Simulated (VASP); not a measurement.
# Dynamics of MoS2 at finite temperature, part 4 of 4

Aim: follow MoS2 in time and read averages from the run. The start is a cell from a database of measured crystal structures.

VASP 6.6.1; PBE, no spin polarisation; plane waves and PAW (Mo, S).

So far. Step 2 (Relax the host): An edge changed by 8 % against the database cell. Without a dispersion term, weakly bound directions of a crystal swell by this much or more. Step 3 (Relax the host again, on a new basis): The run ended after 20 ionic steps, 0.002 eV below its first step, once forces and stress met EDIFFG = -0.02.

**4. Molecular dynamics (continued)**

The trajectory, sampled:

| time (fs) | T (K) | potential (meV/atom) |
| --- | --- | --- |
| 2.0 | 700 | 0.0 |
| 28.0 | 389 | 71.5 |
| 56.0 | 584 | 70.4 |
| 82.0 | 600 | 82.8 |
| 108.0 | 662 | 78.8 |
| 134.0 | 507 | 90.5 |
| 162.0 | 583 | 84.7 |
| 188.0 | 619 | 95.1 |
| 214.0 | 556 | 113.4 |
| 240.0 | 764 | 79.4 |
| 268.0 | 727 | 87.2 |
| 294.0 | 594 | 90.2 |
| 320.0 | 708 | 91.6 |
| 346.0 | 765 | 74.7 |
| 374.0 | 726 | 83.4 |
| 400.0 | 746 | 88.0 |

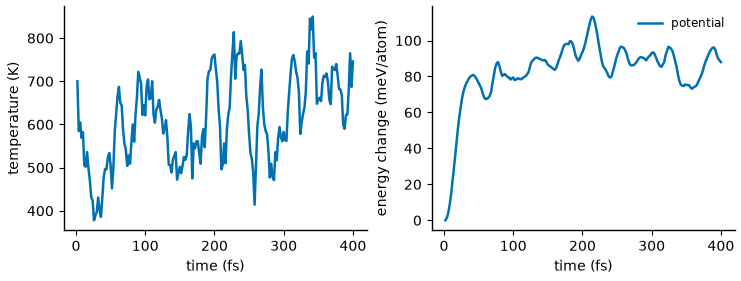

Temperature and energies against time.

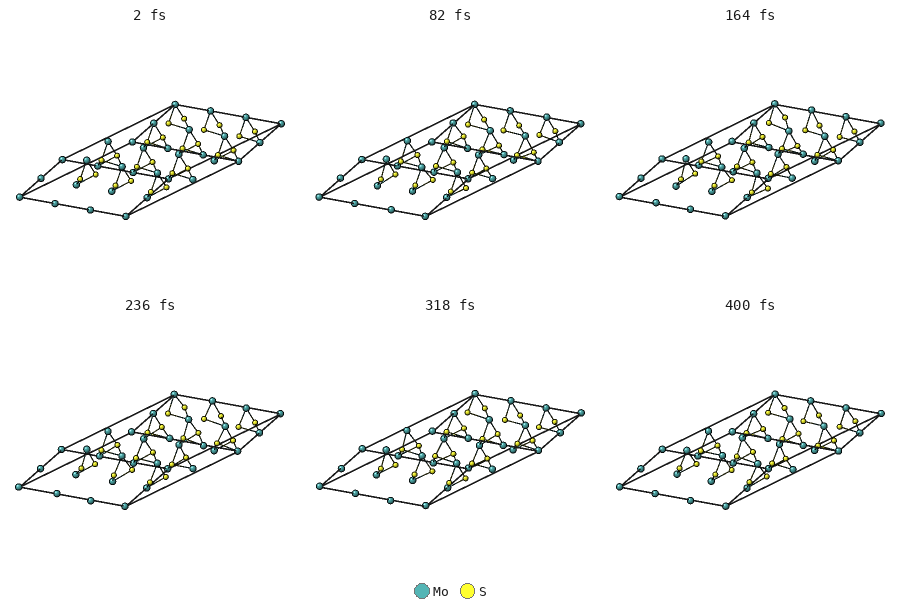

6 frames of the run. Bonds to atoms that aren't drawn are left out.

Mean square displacement at the end: Mo 0.014 Å², S 0.017 Å².

Positions (Å) and forces (eV/Å) at 400.0 fs:

```xyz
36
Lattice="1.592 2.757 20.505 -3.184 1.838 13.670 0.000 -5.515 20.505" Properties=species:S:1:pos:R:3:forces:R:3 pbc="T T T"
Mo    1.513    2.706   20.629    3.477    0.818   -0.736
Mo    1.544    0.972   27.410    0.737   -1.215   -1.502
Mo    1.563   -0.926   34.201    0.525    1.770    0.564
Mo   -1.531   -4.537   27.286   -0.972    0.113    0.017
Mo   -1.487   -0.904   13.625   -2.007   -0.139    0.336
Mo   -0.146   -0.086   41.089    1.818    1.325   -0.556
Mo   -0.023    1.811   13.625    1.290    0.826    1.415
Mo   -0.068   -0.003   20.479    1.837   -1.003    0.624
Mo    0.136   -1.845   27.340   -2.229   -0.307    0.486
Mo   -1.527   -2.711   40.883   -1.744   -0.729    2.362
Mo   -1.617    1.003   27.346    1.498   -1.832    0.766
Mo   -1.629   -1.024   34.143    0.243    1.198    0.501
S    -0.014    0.060    8.362    0.621    0.326   -0.221
S     0.043   -1.691   15.297   -0.355   -1.014   -0.720
S     0.049   -3.746   22.067   -1.172    0.978    0.932
S    -1.598    0.987   15.249    0.566   -1.133    0.062
S    -1.578   -0.869   22.097   -0.713   -0.528   -0.187
S    -1.523   -2.660   28.966   -0.225   -0.579   -1.336
S    -0.008    1.853   22.100   -1.283   -0.782    0.390
S    -0.028   -0.036   28.964    0.131    0.524   -0.683
S     0.039   -1.778   35.817   -0.604   -1.074   -1.004
S    -1.419    2.781   28.935   -1.201    0.683   -0.811
S    -1.507    0.831   35.639   -0.572    0.792   -0.165
S    -1.653   -1.043   42.751    0.458    0.458   -1.746
S    -0.007   -0.031    5.210    0.305    0.261    0.336
S     0.099   -1.818   12.093   -0.678   -0.297    0.080
S    -0.116   -3.764   19.030   -0.063    0.290   -0.232
S    -1.641    0.943   12.103    0.065   -0.164    0.196
S    -1.610   -0.936   18.908   -0.637   -0.127    1.147
S    -1.625   -2.576   25.775    0.750   -1.258    0.225
S     0.182    1.835   19.094   -2.147   -0.594   -3.242
S    -0.066   -0.023   25.794    0.889    0.712    0.408
S    -0.083   -1.848   32.645    1.066   -0.383   -0.645
S    -1.589    2.682   25.715    0.091    1.427    0.309
S    -1.604    0.842   32.501    0.114    0.362    1.352
S    -1.583   -0.935   39.268    0.140    0.306    1.249
```

Numbers from this step:

```yaml
electronic_cycles: 1347
electrons: 216
mean_temperature_over_the_second_half: 653.0 K
mean_potential_energy_over_the_second_half: -7.179 eV/atom
```

The pair distribution g(r) has structure finer than the step of the table below, so its rows give means over 0.5 Å, whole bins alone (the curve runs from 0.0429 to 5.96 Å). Peaks (Å: height): S-S 3.21: 4.76, 4.50: 2.55, 5.53: 1.49; S-Mo 2.44: 11.6, 3.99: 3.28, 5.10: 4.00; Mo-Mo 3.21: 11.5, 5.53: 3.44.

Second half of the stage. The pair distribution g(r) by r; means over each step:

| r (Å) | S-S | S-Mo | Mo-Mo |
| --- | --- | --- | --- |
| 1.5 | 0 | 0 | 0 |
| 2.0 | 0 | 0.138 | 0 |
| 2.5 | 0.00265 | 4.74 | 0 |
| 3.0 | 2.32 | 0.00268 | 4.12 |
| 3.5 | 0.988 | 0.0426 | 1.54 |
| 4.0 | 0.739 | 1.72 | 0 |
| 4.5 | 1.51 | 0.0316 | 0 |
| 5.0 | 0.394 | 1.99 | 0.00945 |
| 5.5 | 1.06 | 0.789 | 1.84 |

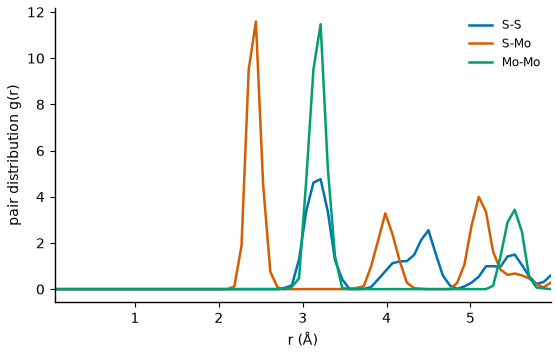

Pair distribution g(r) against r.

Beyond half the shortest lattice vector, 4.2 Å, g(r) counts periodic images.

The mean square displacement (Mo) oscillates, so the rows of the table below give means over windows of 50 fs about each position, cut where the curve ends. Its maxima inside the range that stand out by 2 % of the span (fs: Å²): 50.0: 0.0108, 74.0: 0.0109, 128.0: 0.0164, 170.0: 0.0157, 214.0: 0.0161, 260.0: 0.0182, 324.0: 0.0166. Its minima: 64.0: 0.0104, 88.0: 0.01, 160.0: 0.015, 194.0: 0.0132, 238.0: 0.0132, 290.0: 0.014, 370.0: 0.0122.

From every step, with the plain mean of all displacements taken off; figures from the saved frames alone differ a little. Mean square displacement against time; means over each step:

| time (fs) | Mo (Å²) | S (Å²) |
| --- | --- | --- |
| 50 | 0.00952 | 0.0177 |
| 100 | 0.0123 | 0.0198 |
| 150 | 0.0158 | 0.0233 |
| 200 | 0.0146 | 0.0243 |
| 250 | 0.0158 | 0.0242 |
| 300 | 0.0152 | 0.0234 |
| 350 | 0.0139 | 0.0248 |

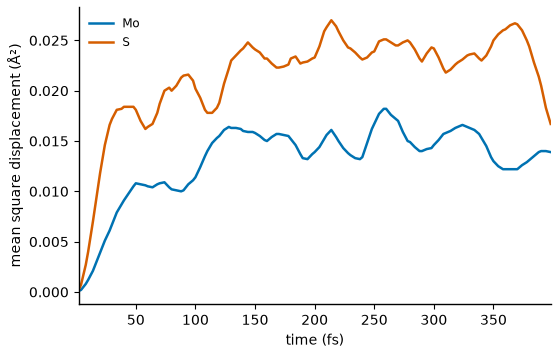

Mean square displacement against time.

**5. Results**

* stage 1 (andersen, 700 to 700 K): mean temperature over the second half 653 K

**Reading.** Over the second half of the last stage the temperature averages 653 K, against a target of 700 K at its end. The stage lasts 398 fs, and over its second half the mean square displacements average 0.015 Å² for Mo and 0.024 Å² for S. In the last stage all atoms vibrate about fixed places. The run is short and the cell small, so averages carry sampling noise and a crystal can overheat past its melting point. Pair distances beyond half the cell's width count periodic images.

Wall times of the underlying runs (VASP, PBE, MoS2), all on 4 MPI ranks of AMD EPYC 7R43 (Zen 3), shared host:

| run | atoms | k-mesh | cutoff | runs | wall time |
| --- | --- | --- | --- | --- | --- |
| cell relaxation | 3 | 7×7×7 | 350 eV | 2 | 7.6 to 8.5 min each |
| dynamics of 200 steps | 36 | 1×1×1 | 220 eV | 1 | 2.1 h |

[Lines on the potential files, build, host, timing and source positions are cut from VASP's logs without a mark.]

[Logs are printed without paths, hosts, clocks, repeated set-up lines and the standing remarks that a program may print on its own settings, such as how far it seeks lower states.]

[Hosts, paths, dates, database ids (printed as entryN), source tags and the programs' standing remarks are cut or masked in the printed files.]

[Runs that stopped without an error message from VASP are left out.]
